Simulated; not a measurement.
## NiPt3: one change and its effect

System: NiPt3 (Pm-3m, 8 atoms in the cell).
Method of run A: DFT PBE, scalar-relativistic, plane waves, PAW, spin-polarised.

The structure derives from a Materials Project entry. Text and figures count atoms from 1; the logs count them from 0 in places.

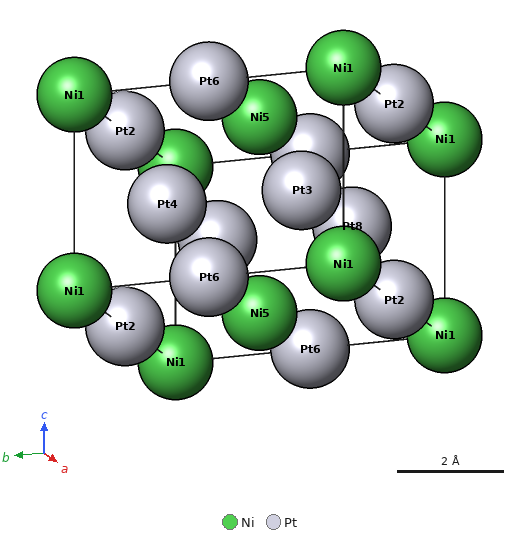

**Figure 1.** The structure (spheres-only view of the cell of the calculation, seen at an oblique angle; atoms are numbered from 1 in the order of the input).

### Input, run A
```yaml
crystal:
  lattice:
    - [0.0, 3.8550366, 3.8550366]
    - [0.0, -3.8550366, 3.8550366]
    - [3.8550366, 0.0, 0.0]
  atoms:
    - { symbol: Ni, position: [0.0, 0.0, 0.0], spin: 0.8 }
    - { symbol: Pt, position: [0.5, 0.0, 0.0] }
    - { symbol: Pt, position: [0.25, 0.25, 0.5] }
    - { symbol: Pt, position: [0.25, -0.25, 0.5] }
    - { symbol: Ni, position: [0.5, 0.5, 0.0], spin: 0.8 }
    - { symbol: Pt, position: [1.0, 0.5, 0.0] }
    - { symbol: Pt, position: [0.75, 0.75, 0.5] }
    - { symbol: Pt, position: [0.75, 0.25, 0.5] }
basis:
  ecutwfc: 420
  ecutrho_ratio: 4
kpoints:
  mp_grid: { grid: [6, 6, 8] }
hamiltonian:
  xc: pbe
scf:
  occupations: { method: gaussian, width: 0.05 }
  lower_state_search: "off"
output:
  forces: true
  stress: true
  eigenvalues: true
  populations: true
magnetization:
  spin_polarized: true
```

Launched with:
```bash
dft run input.yaml --threads 4 --pin off --max-ram 10240MiB --backend cpu --events-out ev --progress --plain --runs-dir out
```

Hardware: 4 threads of Intel Xeon (Sapphire Rapids), 16 GiB of memory available, shared host.

### Output, shortened to warnings, some set-up lines, iterations and results (run A)
```
Basis set: ecut = 420 eV, 2233 PW (Γ), exchange–correlation on 80×80×54 points (8 copies of the dense FFT grid, shifted against one another)
Symmetry: 32 space group operations
k-points: 50 of 288
Initial density: superposition of atomic densities (chi_scale 0.1, normalization cell)
[...]
SCF iter   1: F=—  HF=-86828.311868 eV  |F-HF|=—  |Δ(HF+E_count)|=         —  Δρ=1.61e-1 (↑8.79e-2 ↓1.61e-1)  dr2=7.40e1  dr2_m=1.97e0  M=0.141 μB ∫|m|=0.187 μB  β_m=0.30  …
SCF iter   2: F=—  HF=-86820.620127 eV  |F-HF|=—  |Δ(HF+E_count)|=    7.69e0  Δρ=7.76e-2 (↑5.33e-2 ↓7.76e-2)  dr2=1.04e1  dr2_m=1.91e-1  M=1.927 μB ∫|m|=1.958 μB  β_m=1.00  …
SCF iter   3: F=—  HF=-86819.456081 eV  |F-HF|=—  |Δ(HF+E_count)|=    1.16e0  Δρ=8.17e-2 (↑3.23e-2 ↓8.17e-2)  dr2=1.56e1  dr2_m=1.31e0  M=0.491 μB ∫|m|=0.637 μB  β_m=0.30  …
SCF iter   4: F=—  HF=-86819.324709 eV  |F-HF|=—  |Δ(HF+E_count)|=   1.31e-1  Δρ=1.33e-1 (↑6.70e-2 ↓1.33e-1)  dr2=3.96e1  dr2_m=1.33e0  M=2.855 μB ∫|m|=2.916 μB  β_m=1.00  …
SCF iter   5: F=—  HF=-86817.884297 eV  |F-HF|=—  |Δ(HF+E_count)|=    1.44e0  Δρ=7.66e-2 (↑1.90e-2 ↓7.66e-2)  dr2=4.87e0  dr2_m=2.19e0  M=1.186 μB ∫|m|=1.341 μB  β_m=0.30  …
[... 10 lines ...]
SCF iter  16: F=—  HF=-86818.036557 eV  |F-HF|=—  |Δ(HF+E_count)|=   5.95e-5  Δρ=4.03e-5 (↑1.78e-5 ↓4.03e-5)  dr2=2.21e-6  dr2_m=5.44e-7  M=1.916 μB ∫|m|=2.109 μB  β_m=0.83  …
SCF iter  17: F=—  HF=-86818.036557 eV  |F-HF|=—  |Δ(HF+E_count)|=   1.74e-7  Δρ=4.71e-5 (↑1.57e-5 ↓4.71e-5)  dr2=3.58e-6  dr2_m=4.20e-7  M=1.917 μB ∫|m|=2.109 μB  β_m=0.83  …
SCF iter  18: F=—  HF=-86818.036557 eV  |F-HF|=—  |Δ(HF+E_count)|=   1.36e-7  Δρ=1.21e-5 (↑4.09e-6 ↓1.21e-5)  dr2=2.33e-7  dr2_m=2.35e-8  M=1.916 μB ∫|m|=2.109 μB  β_m=0.63  …
SCF iter  19: F=-86818.036557 eV  HF=-86818.036557 eV  |F-HF|=2.84e-9  |Δ(HF+E_count)|=   1.10e-8  Δρ=1.73e-6 (↑5.77e-7 ↓1.73e-6)  dr2=3.64e-9  dr2_m=7.61e-10  M=1.916 μB …
SCF 1 converged in 19 iterations: F = -86818.036557 eV  dr2 = 3.64e-9
SCF converged after 19 iterations
Magnetization: 1.9163 μB (72.9582 up, 71.0418 down)
Absolute magnetization: 2.1101 μB (∫|ρ↑−ρ↓|, with the PAW one-centre terms)
Spin contamination: 0.0424 ħ² per cell (⟨S²⟩ above its minimum at these occupations)
Per-site moments (μB) at R_I (Å): [(0.6571849681794117, 1.1244430401527121), (0.1104644027508952, 1.1244430401527121), (0.11673438987776272, 1.1244430401527121), (0.11673438987776286, 1.1244430401527121), (0.6571849681794117, 1.1244430401527121), (0.1104644027508952, 1.1244430401527121), …
Free energy (F): -86818.036557 eV
Harris-Foulkes:  -86818.036557 eV  (|F-HF|=2.84e-9)
Internal energy: -86818.019924 eV  (E = F + TS)
E sigma→0 (E₀):  -86818.028240 eV
Entropy (-TS):   -0.016634 eV (-2.079 meV/atom)
Fermi energy:    21.860134 eV
--- Per-component energies (eV) ---
  E_band       = -1367.992779
  E_kinetic    = 4390.631961
  E_local      = -16114.970342  (includes V_loc(G=0)·N_el)
  E_nonlocal   = 2477.381630
  E_hartree    = 6354.876013
  E_xc         = -1740.744580
  E_vxc        = -2036.387797  (∫ρ·V_xc dr)
  E_paw        = -59990.226326  (= ΣΔE_a)
  E_vpaw       = -2794.407103  (= ΣTr[D̂ρ^β])
  E_aug_tail   = 0.002168  (compensation charges beyond the density's cutoff)
  E_ewald      = -22194.970448
  E_smearing   = -0.016634  (= −TS)
  E_closure    = 0.000000  (closes the sum)
  Σ components = -86818.036557   (vs F -86818.036557, Δ=0.00e0)
--- Forces (eV/Å), atoms counted from 1 ---
  atom   1  Ni     0.00000000    -0.00000000    -0.00000000
  atom   2  Pt    -0.00000000     0.00000000    -0.00000000
  atom   3  Pt     0.00000000    -0.00000000     0.00000000
  atom   4  Pt     0.00000000    -0.00000000     0.00000000
  atom   5  Ni     0.00000000    -0.00000000     0.00000000
  atom   6  Pt    -0.00000000     0.00000000     0.00000000
  atom   7  Pt     0.00000000     0.00000000    -0.00000000
  atom   8  Pt     0.00000000    -0.00000000     0.00000000
  max |Σ_I F_I| component: 1.29e-26 eV/Å
--- Stress (GPa, compression-positive) ---
        4.393914       0.000000       0.000000
        0.000000       3.964039      -0.000000
        0.000000      -0.000000       3.964039
  P = ⅓ Tr σ = 4.1073 GPa (41.073 kbar)
--- Löwdin populations: 8 sites ---
  site symbol       q [e]    m [muB]
     0     Ni     17.5915     0.6291
     1     Pt     17.9147     0.1174
     2     Pt     17.9136     0.1235
     3     Pt     17.9136     0.1235
     4     Ni     17.5915     0.6291
     5     Pt     17.9147     0.1174
     6     Pt     17.9136     0.1235
     7     Pt     17.9136     0.1235
  spilling = 0.009258 (of n_electrons = 144.000000)
```

For run B the input was changed thus:
```diff
-    - { symbol: Ni, position: [0.5, 0.5, 0.0], spin: 0.8 }
+    - { symbol: Ni, position: [0.5, 0.5, 0.0], spin: -0.8 }
```

Predict how the results change.

With the same functional and potentials, run B lies 9.3 meV per atom higher. The net moment of the cell goes from 1.92 to 0.00 μB. The pressure goes from 4.11 to 3.74 GPa. The SCF takes 24 iterations against 19. On the same kind of shared host run B took about 0.67 times as long.

### Output, shortened to warnings, some set-up lines, iterations and results (run B)
```
Basis set: ecut = 420 eV, 2233 PW (Γ), exchange–correlation on 80×80×54 points (8 copies of the dense FFT grid, shifted against one another)
Symmetry: 16 space group operations
k-points: 50 of 288
Initial density: superposition of atomic densities (chi_scale 0.1, normalization cell)
[...]
SCF iter   1: F=—  HF=-86828.313120 eV  |F-HF|=—  |Δ(HF+E_count)|=         —  Δρ=1.30e-1 (↑1.30e-1 ↓1.30e-1)  dr2=7.40e1  dr2_m=1.96e0  M=0.000 μB ∫|m|=0.179 μB  β_m=0.30  …
SCF iter   2: F=—  HF=-86820.559129 eV  |F-HF|=—  |Δ(HF+E_count)|=    7.75e0  Δρ=6.52e-2 (↑6.52e-2 ↓6.52e-2)  dr2=1.04e1  dr2_m=1.51e-2  M=0.000 μB ∫|m|=1.208 μB  β_m=1.00  …
SCF iter   3: F=—  HF=-86819.536629 eV  |F-HF|=—  |Δ(HF+E_count)|=    1.02e0  Δρ=5.68e-2 (↑5.68e-2 ↓5.68e-2)  dr2=1.56e1  dr2_m=6.37e-1  M=0.000 μB ∫|m|=0.437 μB  β_m=0.30  …
SCF iter   4: F=—  HF=-86819.303532 eV  |F-HF|=—  |Δ(HF+E_count)|=   2.33e-1  Δρ=1.07e-1 (↑1.07e-1 ↓1.07e-1)  dr2=4.19e1  dr2_m=1.10e0  M=0.000 μB ∫|m|=1.999 μB  β_m=1.00  …
SCF iter   5: F=—  HF=-86818.046792 eV  |F-HF|=—  |Δ(HF+E_count)|=    1.26e0  Δρ=5.68e-2 (↑5.68e-2 ↓5.68e-2)  dr2=6.99e0  dr2_m=1.82e0  M=0.000 μB ∫|m|=0.683 μB  β_m=0.30  …
[... 15 lines ...]
SCF iter  21: F=—  HF=-86817.961989 eV  |F-HF|=—  |Δ(HF+E_count)|=   8.01e-7  Δρ=9.46e-6 (↑9.46e-6 ↓9.46e-6)  dr2=1.36e-7  dr2_m=5.29e-8  M=0.000 μB ∫|m|=0.740 μB  β_m=0.88  …
SCF iter  22: F=—  HF=-86817.961990 eV  |F-HF|=—  |Δ(HF+E_count)|=   3.14e-7  Δρ=1.74e-5 (↑1.74e-5 ↓1.74e-5)  dr2=1.21e-6  dr2_m=4.63e-9  M=0.000 μB ∫|m|=0.744 μB  β_m=0.88  …
SCF iter  23: F=-86817.961990 eV  HF=-86817.961990 eV  |F-HF|=2.91e-10  |Δ(HF+E_count)|=  4.80e-10  Δρ=2.45e-6 (↑2.45e-6 ↓2.45e-6)  dr2=1.70e-9  dr2_m=5.15e-9  M=0.000 μB …
SCF iter  24: F=-86817.961990 eV  HF=-86817.961990 eV  |F-HF|=4.07e-8  |Δ(HF+E_count)|=   1.48e-8  Δρ=3.23e-6 (↑3.23e-6 ↓3.23e-6)  dr2=4.29e-8  dr2_m=5.49e-10  M=0.000 μB …
SCF 1 converged in 24 iterations: F = -86817.961990 eV  dr2 = 4.29e-8
SCF converged after 24 iterations
Magnetization: 0.0000 μB (72.0000 up, 72.0000 down)
Absolute magnetization: 0.7474 μB (∫|ρ↑−ρ↓|, with the PAW one-centre terms)
Spin contamination: 0.2059 ħ² per cell (⟨S²⟩ above its minimum at these occupations)
Per-site moments (μB) at R_I (Å): [(0.3263607361430866, 1.1244430401527121), (1.118856407940046e-17, 1.1244430401527121), (2.6340553873601196e-16, 1.1244430401527121), (-3.110057542501208e-16, 1.1244430401527121), (-0.3263607361430866, 1.1244430401527121), (-1.118856407940046e-17, …
Free energy (F): -86817.961990 eV
Harris-Foulkes:  -86817.961990 eV  (|F-HF|=4.07e-8)
Internal energy: -86817.937922 eV  (E = F + TS)
E sigma→0 (E₀):  -86817.949956 eV
Entropy (-TS):   -0.024068 eV (-3.009 meV/atom)
Fermi energy:    21.805825 eV
--- Per-component energies (eV) ---
  E_band       = -1366.483787
  E_kinetic    = 4390.849785
  E_local      = -16117.322025  (includes V_loc(G=0)·N_el)
  E_nonlocal   = 2477.993152
  E_hartree    = 6357.008360
  E_xc         = -1740.644693
  E_vxc        = -2036.257310  (∫ρ·V_xc dr)
  E_paw        = -59990.854222  (= ΣΔE_a)
  E_vpaw       = -2795.750468  (= ΣTr[D̂ρ^β])
  E_aug_tail   = 0.002169  (compensation charges beyond the density's cutoff)
  E_ewald      = -22194.970448
  E_smearing   = -0.024068  (= −TS)
  E_closure    = 0.000000  (closes the sum)
  Σ components = -86817.961990   (vs F -86817.961990, Δ=0.00e0)
--- Forces (eV/Å), atoms counted from 1 ---
  atom   1  Ni     0.00000000     0.00000000     0.00000000
  atom   2  Pt     0.00000000    -0.00000000     0.00000000
  atom   3  Pt     0.00000000    -0.00000000     0.00000000
  atom   4  Pt     0.00000000     0.00000000     0.00000000
  atom   5  Ni     0.00000000     0.00000000    -0.00000000
  atom   6  Pt     0.00000000     0.00000000     0.00000000
  atom   7  Pt     0.00000000    -0.00000000    -0.00000000
  atom   8  Pt     0.00000000    -0.00000000     0.00000000
  max |Σ_I F_I| component: 1.26e-28 eV/Å
--- Stress (GPa, compression-positive) ---
        4.031438       0.000000       0.000000
        0.000000       3.600609       0.000000
        0.000000       0.000000       3.600609
  P = ⅓ Tr σ = 3.7442 GPa (37.442 kbar)
--- Löwdin populations: 8 sites ---
  site symbol       q [e]    m [muB]
     0     Ni     17.6149     0.3175
     1     Pt     17.9078    -0.0000
     2     Pt     17.9051    -0.0000
     3     Pt     17.9051    -0.0000
     4     Ni     17.6149    -0.3175
     5     Pt     17.9078    -0.0000
     6     Pt     17.9051    -0.0000
     7     Pt     17.9051    -0.0000
  spilling = 0.009265 (of n_electrons = 144.000000)
```

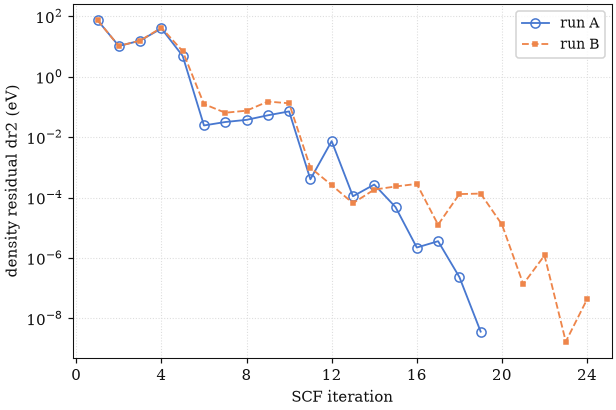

**Figure 2.** Convergence of the two runs: density residual dr2 against the SCF iteration. Run A takes 19 iterations in all, and run B takes 24.

### The two runs side by side

| quantity | run A | run B |
| --- | --- | --- |
| outcome | converged | converged |
| free energy per atom (eV) | −10852.2546 | −10852.2452 |
| energy per atom, smearing taken to zero (eV) | −10852.2535 | −10852.2437 |
| gap on the mesh (eV) | 0.00 | 0.00 |
| net moment of the cell (μB) | 1.92 | 0.00 |
| absolute moment of the cell (μB) | 2.11 | 0.75 |
| pressure (GPa) | 4.11 | 3.74 |
| largest force (eV/Å) | 0.000 | 0.000 |
| SCF iterations | 19 | 24 |
| irreducible k-points | 50 | 50 |
| plane waves at Γ | 2233 | 2233 |
| wall time (shared host) | 23 s | 15 s |

For both runs: Spin–orbit coupling is left out, which matters for Pt.
